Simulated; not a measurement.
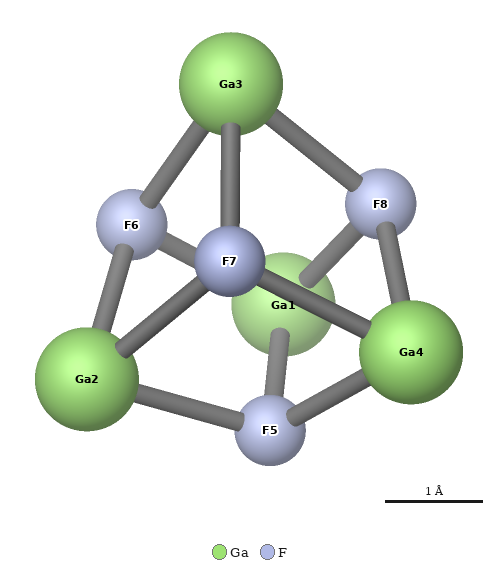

Figure 1. The structure as given in the input (ball-and-stick view, seen at a tilt; atoms are numbered from 1 in the order of the input). Sticks mark near contacts.

**Single-point calculation, with input and output: Ga$_{4}$F$_{4}$ (charge +1)**

Ga$_{4}$F$_{4}$, charge +1, multiplicity 2, computed with UKS LC-wPBE/6-31G.

The geometry comes from this level: r2SCAN-D4/def2-SVP.

The program's output
```
Functional definition: LC-wPBE
  name "LC-wPBE"
  cite "Vydrov & Scuseria, J. Chem. Phys. 125, 234109 (2006) doi:10.1063/1.2409292"
  cite "Heyd & Scuseria, J. Chem. Phys. 120, 7274 (2004) doi:10.1063/1.1668634"
  cite "Ernzerhof & Perdew, J. Chem. Phys. 109, 3313 (1998) doi:10.1063/1.476928"
  cite "Perdew, Burke & Ernzerhof, Phys. Rev. Lett. 77, 3865 (1996) doi:10.1103/PhysRevLett.77.3865"
  parent pbe
  parameter omega = 0.4/bohr
  exchange = pbe_x_sr(omega) + exact_x_lr(omega)
  correlation = pbe_c
1844 factors; their error is unknown
464 factors; integrals over basis functions are off by at most 1.1e-5 eV
mean field evaluation 1: about -220286.7353 eV, gradient 7.4e1 eV
mean field evaluation 2: about -220269.0924 eV, gradient 1.1e2 eV
mean field evaluation 4: about -220305.7819 eV, gradient 2.0e0 eV
mean field evaluation 8: about -220305.7652 eV, gradient 2.1e-1 eV
mean field evaluation 16: about -220305.8048 eV, gradient 2.8e-1 eV
mean field evaluation 32: about -220305.5866 eV, gradient 4.3e0 eV
mean field -220305.82263173 eV, -8096.0896530661 hartree, gradient 1.2e-5 eV, S^2 0.758407; 4 other end points of the search recorded, 0 dependent functions left out
reference -220305.82263173 eV, -8096.0896530663 hartree; 80, 79 occupied and 72, 73 virtual orbitals, 1844 factors
Total energy: -220305.82263173 eV, -8096.0896530663 hartree
```

This output came from the following input.

Input
```yaml
crystal:
  periodic: [false, false, false]
  atoms:
    - {symbol: Ga, position_ang: [0.823114, 1.870870, 0.372966]}
    - {symbol: Ga, position_ang: [-2.023237, 0.027794, 0.471648]}
    - {symbol: Ga, position_ang: [0.963536, -1.425477, 1.164590]}
    - {symbol: Ga, position_ang: [0.236578, -0.473152, -2.009199]}
    - {symbol: F, position_ang: [-0.739567, 1.094216, -0.895030]}
    - {symbol: F, position_ang: [-0.181826, 0.363165, 1.542854]}
    - {symbol: F, position_ang: [-0.632291, -1.436552, -0.286082]}
    - {symbol: F, position_ang: [1.553693, -0.020855, -0.361737]}
basis:
  gaussian: {orbitals: 6-31G}
total_charge: 1
magnetization: {spin_polarized: true, initial_magnetization: 1}
hamiltonian: {xc: {name: LC-wPBE}, pseudopotentials: {relativity: none}}
```

Run as:
```bash
dft run in.yaml --threads 4 --pin off --events-out ev --progress --plain --max-ram 4787MiB
```

Summary

```csv
quantity,value
outcome,converged
total energy,−220305.8226 eV
⟨S²⟩,0.758
SCF solution under orbital rotations,stable
hardware,"4 threads of Arm Neoverse V1, 23 GiB of memory available, shared host"
wall time,54 s (CPU time 3.5 min)
peak memory,1.1 GiB
```
